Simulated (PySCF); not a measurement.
**C2H8O2Si: NMR shifts at several levels of theory, part 1 of 2**

Aim: compute the NMR shifts of C2H8O2Si (`C[Si](C)(O)O`) at several levels, and see how far they spread and what each costs.

The runs use PySCF 2.14.0, with density-fitted response routines of our own; the level of theory stands in each step. All values are computed, except where a source is named. Atoms are numbered from 0 throughout.

**Measured values to compare with.**

C. Corminboeuf, T. Heine, J. Weber, Chem. Phys. Lett. 357 (2002) 1 reports, for a solution: 29Si shift of Si1 against TMS -4.05 ppm.

The results are compared with them further down.

## 1. The starting structure

13 atoms, charge 0, multiplicity 1; geometry from: GFN2-xTB.

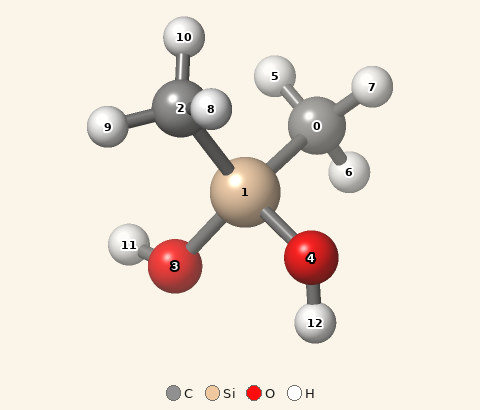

As it starts; carbon grey, silicon light orange, oxygen red, hydrogen white, atoms numbered.

## 2. Geometry optimisation at PBE0-D3(BJ)/def2-SVP

What the job is given:

```
{"job": {"xc": "PBE0", "basis": "def2-SVP", "d3": "d3bj", "grid": 1, "kind": "geom"}, "charge": 0, "multiplicity": 1}
C     -1.510530     0.729260     0.145030
Si    -0.001090    -0.384490    -0.173670
C      1.611550     0.589080     0.084120
O     -0.079190    -1.738770     0.754630
O     -0.002230    -0.947540    -1.700390
H     -1.470440     1.197200     1.124290
H     -2.439080     0.168110     0.090370
H     -1.566100     1.523240    -0.591920
H      2.098060     0.773420    -0.867620
H      2.314190     0.048280     0.711350
H      1.429430     1.552040     0.550560
H     -0.090760    -1.671650     1.704140
H     -0.302580    -1.837200    -1.866350
```

Output:

```text
step   0  E = -520.43918450  max force = 0.029321
step   1  E = -520.44207401  max force = 0.006989
step   2  E = -520.44231193  max force = 0.002277
step   3  E = -520.44249872  max force = 0.002681
step   4  E = -520.44258006  max force = 0.002903
step   5  E = -520.44282342  max force = 0.004036
step   6  E = -520.44311650  max force = 0.003538
step   7  E = -520.44358362  max force = 0.003441
step   8  E = -520.44399409  max force = 0.003152
step   9  E = -520.44413962  max force = 0.001669
step  10  E = -520.44422685  max force = 0.000823
step  11  E = -520.44431746  max force = 0.001995
step  12  E = -520.44439749  max force = 0.002067
step  13  E = -520.44446377  max force = 0.000861
step  14  E = -520.44449636  max force = 0.000437
step  15  E = -520.44450592  max force = 0.000753
step  16  E = -520.44450879  max force = 0.000440
optimisation converged
```

It took 58 s on 1 thread, shared host.

Relaxation path:

| step | energy from step 0 (eV) | largest force component (eV/Å) |
| --- | --- | --- |
| 0 | 0.0000 | 1.5077 |
| 1 | -0.0786 | 0.3594 |
| 2 | -0.0851 | 0.1171 |
| 3 | -0.0902 | 0.1379 |
| 4 | -0.0924 | 0.1493 |
| 5 | -0.0990 | 0.2075 |
| 6 | -0.1070 | 0.1819 |
| 7 | -0.1197 | 0.1769 |
| 8 | -0.1309 | 0.1621 |
| 9 | -0.1348 | 0.0858 |
| 10 | -0.1372 | 0.0423 |
| 11 | -0.1397 | 0.1026 |
| 12 | -0.1419 | 0.1063 |
| 13 | -0.1437 | 0.0443 |
| 14 | -0.1445 | 0.0225 |
| 15 | -0.1448 | 0.0387 |
| 16 | -0.1449 | 0.0226 |

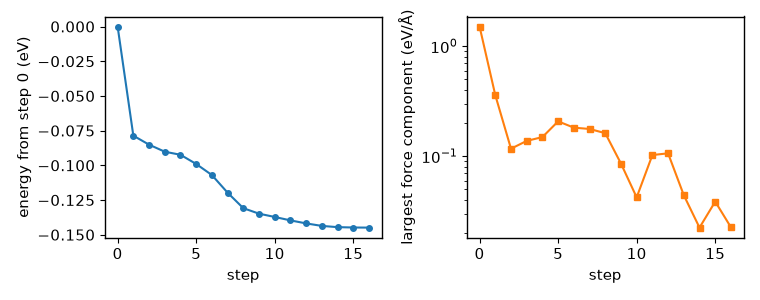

Energy and force, step by step.

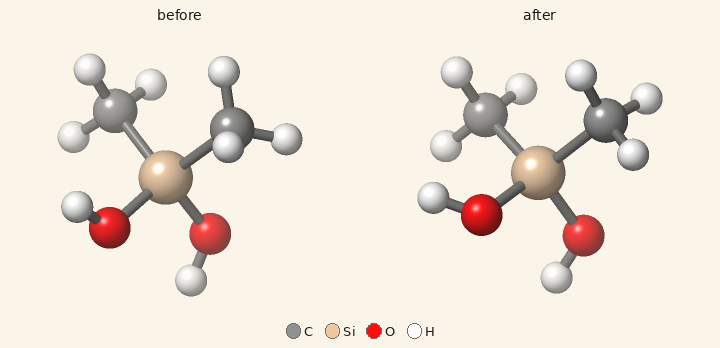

The geometry before (left) and after (right).

Close pairs (by a distance rule), those that changed most:

| bond | before (Å) | after (Å) | change (Å) |
| --- | --- | --- | --- |
| Si1–C2 | 1.901 | 1.858 | -0.043 |
| Si1–O4 | 1.627 | 1.665 | +0.038 |
| C0–Si1 | 1.903 | 1.873 | -0.030 |
| Si1–O3 | 1.644 | 1.673 | +0.029 |
| C0–H7 | 1.085 | 1.102 | +0.017 |
| C2–H8 | 1.085 | 1.101 | +0.016 |
| C0–H5 | 1.086 | 1.102 | +0.016 |
| C0–H6 | 1.086 | 1.102 | +0.016 |

The end geometry stands in the next job.

| at the end point | value |
| --- | --- |
| point group (found at 0.08 Å tolerance) | C1 |
| rotational constants (GHz, main isotopes) | 3.638, 3.449, 3.262 |
| dipole moment (D) | 2.16 |

## 3. NMR shieldings: PBE0/cc-pVDZ

What the job is given:

```
{"job": {"kind": "nmr", "xc": "PBE0", "basis": "cc-pVDZ", "pop": true}, "charge": 0, "multiplicity": 1}
C     -1.487281     0.593282     0.111768
Si     0.098918    -0.374964    -0.121743
C      1.595900     0.715429     0.027484
O      0.133231    -1.625820     0.989044
O      0.183530    -1.063928    -1.634934
H     -1.531067     1.075256     1.102014
H     -2.376180    -0.049598     0.006604
H     -1.564307     1.388498    -0.646552
H      1.622604     1.455112    -0.787605
H      2.514490     0.111885    -0.030753
H      1.602383     1.258750     0.985089
H     -0.517181    -1.584280     1.694011
H     -0.283811    -1.898643    -1.729887
```

Level: GIAO PBE0/cc-pVDZ NMR shielding, non-relativistic, gas phase.

Output:

```text
coarse grid: 10928 points
cycle   1  E = -520.5051503810  dE =  4.293e-01  |g| = 9.850e-01  |ddm| = 6.321e+00
cycle   2  E = -520.3369177286  dE =  1.682e-01  |g| = 1.363e+00  |ddm| = 3.147e+00
cycle   3  E = -520.6918107897  dE = -3.549e-01  |g| = 1.166e-01  |ddm| = 1.812e+00
cycle   4  E = -520.6948236645  dE = -3.013e-03  |g| = 3.169e-02  |ddm| = 2.346e-01
cycle   5  E = -520.6950844269  dE = -2.608e-04  |g| = 2.829e-03  |ddm| = 5.829e-02
cycle   6  E = -520.6950858567  dE = -1.430e-06  |g| = 9.105e-04  |ddm| = 5.051e-03
final grid: 99736 points
cycle   7  E = -520.7005051922  dE = -1.563e-05  |g| = 8.170e-03  |ddm| = 4.129e-02
cycle   8  E = -520.7004935663  dE =  1.163e-05  |g| = 1.104e-02  |ddm| = 2.869e-02
cycle   9  E = -520.7005206632  dE = -2.710e-05  |g| = 9.618e-04  |ddm| = 1.624e-02
cycle  10  E = -520.7005208488  dE = -1.856e-07  |g| = 7.055e-05  |ddm| = 1.452e-03
cycle  11  E = -520.7005208497  dE = -9.720e-10  |g| = 4.443e-05  |ddm| = 1.753e-04
cycle  12  E = -520.7005208501  dE = -3.607e-10  |g| = 1.402e-05  |ddm| = 6.984e-05
converged SCF energy = -520.7005208501

GIAO shielding tensors (ppm)
atom      isotropic    diamagn.    paramagn.     s11        s22        s33       span
  0 C      195.389     249.007     -53.618    188.971    193.144    204.053     15.082
  1 Si     416.492     885.609    -469.117    397.008    410.226    442.242     45.233
  2 C      197.135     247.387     -50.252    191.334    196.156    203.915     12.581
  3 O      289.490     385.256     -95.765    256.689    301.634    310.149     53.460
  4 O      292.398     382.587     -90.189    258.473    302.687    316.034     57.561
  5 H       31.537      31.473       0.064     28.001     29.152     37.457      9.456
  6 H       31.486      30.559       0.928     27.904     28.684     37.871      9.967
  7 H       31.249      30.836       0.413     27.496     28.874     37.377      9.882
  8 H       31.206      30.139       1.067     27.422     28.822     37.375      9.953
  9 H       31.060      29.040       2.020     27.171     28.227     37.781     10.610
 10 H       31.562      30.544       1.018     27.754     29.255     37.676      9.922
 11 H       30.757      33.025      -2.268     23.222     26.556     42.495     19.273
 12 H       30.675      31.094      -0.419     23.003     25.613     43.408     20.405
```

It took 7.9 s on 1 thread, shared host.

The references, computed at this level on geometries of the same kind, shield at (ppm): 1H TMS 31.29, 13C TMS 196.8, 29Si TMS 418.6, 17O H2O 343.3. Their shielding less the atom's gives the shift. The references are single molecules in the gas phase, so shifts against H2O, NH3, PH3, H3PO4 or CFCl3 are not on the usual liquid scales and can be off by tens of ppm. Atoms listed in one row are averaged.

| atoms | environment | σ (ppm) | δ (ppm) | measured |
| --- | --- | --- | --- | --- |
| C0, C2 | methyl carbon bonded to Si | 196.3 | 0.5 | – |
| H11, H12 | hydrogen on an oxygen bonded to Si | 30.72 | 0.57 | – |
| H5, H6, H7, H8, H9, H10 | hydrogen on a methyl carbon bonded to Si | 31.35 | -0.06 | – |
| Si1 | silicon bonded to 2 C, 2 O | 416.5 | 2.1 | -4.0 |
| O3, O4 | oxygen bonded to Si, H | 290.9 | 52.4 | – |

Sources of the measured values: solution, alcohol/water; C. Corminboeuf, T. Heine, J. Weber, Chem. Phys. Lett. 357 (2002) 1, against TMS.

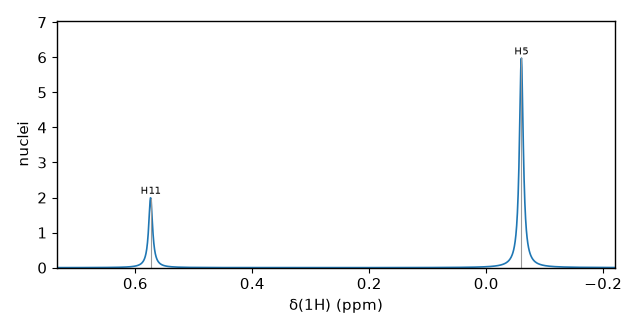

1H lines at the computed shifts, without couplings. Lines are broadened to a width of 0.01 ppm (Lorentzian).

Charges from the same density, by scheme (e):

| atoms | Mulliken | IAO | Hirshfeld | ESP fit |
| --- | --- | --- | --- | --- |
| C0, C2 | -0.29 | -0.75 | -0.22 | -0.74 |
| Si1 | 0.60 | 1.43 | 0.47 | 1.06 |
| O3, O4 | -0.36 | -0.78 | -0.31 | -0.71 |

IAO charges:

C0 -0.76; Si1 1.43; C2 -0.75; O3 -0.78; O4 -0.78; H5 0.15; H6 0.15; H7 0.16; H8 0.16; H9 0.16; H10 0.15; H11 0.36; H12 0.36

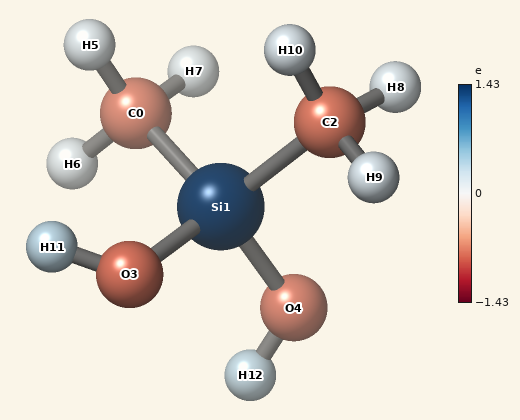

IAO charges, as colours on the atoms.

Mayer bond orders: C0–Si1 1.01, Si1–C2 1.03, Si1–O3 1.18, Si1–O4 1.22.

## 4. Nuclear shieldings: PBE0/cc-pVTZ

Same as in step 3 but for these lines:

```diff
@@ -1,2 +1,2 @@
-{"job": {"kind": "nmr", "xc": "PBE0", "basis": "cc-pVDZ", "pop": true}, "charge": 0, "multiplicity": 1}
+{"job": {"kind": "nmr", "xc": "PBE0", "basis": "cc-pVTZ", "pop": true}, "charge": 0, "multiplicity": 1}
 C     -1.487281     0.593282     0.111768
```

Method: GIAO PBE0/cc-pVTZ NMR shielding, non-relativistic, gas phase.

Output:

```text
coarse grid: 10928 points
cycle   1  E = -520.6284978001  dE =  3.691e-01  |g| = 1.036e+00  |ddm| = 6.783e+00
cycle   2  E = -520.4142138312  dE =  2.143e-01  |g| = 1.509e+00  |ddm| = 3.388e+00
cycle   3  E = -520.8217966712  dE = -4.076e-01  |g| = 1.290e-01  |ddm| = 2.144e+00
cycle   4  E = -520.8251374574  dE = -3.341e-03  |g| = 4.074e-02  |ddm| = 2.490e-01
cycle   5  E = -520.8255309862  dE = -3.935e-04  |g| = 3.773e-03  |ddm| = 6.827e-02
cycle   6  E = -520.8255327482  dE = -1.762e-06  |g| = 1.916e-03  |ddm| = 7.044e-03
final grid: 99736 points
cycle   7  E = -520.8154034356  dE = -6.382e-05  |g| = 9.569e-03  |ddm| = 9.766e-02
cycle   8  E = -520.8153859116  dE =  1.752e-05  |g| = 1.354e-02  |ddm| = 3.089e-02
cycle   9  E = -520.8154213619  dE = -3.545e-05  |g| = 1.164e-03  |ddm| = 1.783e-02
cycle  10  E = -520.8154215993  dE = -2.373e-07  |g| = 2.176e-04  |ddm| = 1.864e-03
cycle  11  E = -520.8154216098  dE = -1.050e-08  |g| = 7.104e-05  |ddm| = 4.190e-04
cycle  12  E = -520.8154216106  dE = -8.374e-10  |g| = 2.268e-05  |ddm| = 1.046e-04
converged SCF energy = -520.8154216106

GIAO shielding tensors (ppm)
atom      isotropic    diamagn.    paramagn.     s11        s22        s33       span
  0 C      186.399     247.753     -61.354    180.028    183.419    195.750     15.722
  1 Si     349.314     886.989    -537.675    329.227    344.203    374.512     45.285
  2 C      188.218     245.593     -57.375    182.003    187.148    195.502     13.499
  3 O      273.057     380.284    -107.227    236.663    277.747    304.760     68.097
  4 O      276.701     376.558     -99.857    240.885    289.131    300.086     59.201
  5 H       31.322      31.275       0.047     27.809     28.939     37.216      9.408
  6 H       31.310      30.805       0.505     27.734     28.740     37.456      9.721
  7 H       31.082      30.587       0.495     27.365     28.739     37.143      9.778
  8 H       31.111      29.867       1.244     27.377     28.743     37.214      9.838
  9 H       31.006      29.122       1.885     27.140     28.397     37.482     10.343
 10 H       31.429      30.214       1.215     27.679     29.068     37.540      9.861
 11 H       30.176      32.309      -2.133     22.641     25.782     42.106     19.465
 12 H       30.342      30.598      -0.255     22.810     25.268     42.950     20.140
```

Wall time 25 s (1 thread, shared host).

In short: δ C0 0.0, Si1 10.7, O3 60.0, H11 1.03, H5 0.08 ppm (means over like atoms).

(Continued in part 2 of 2.)
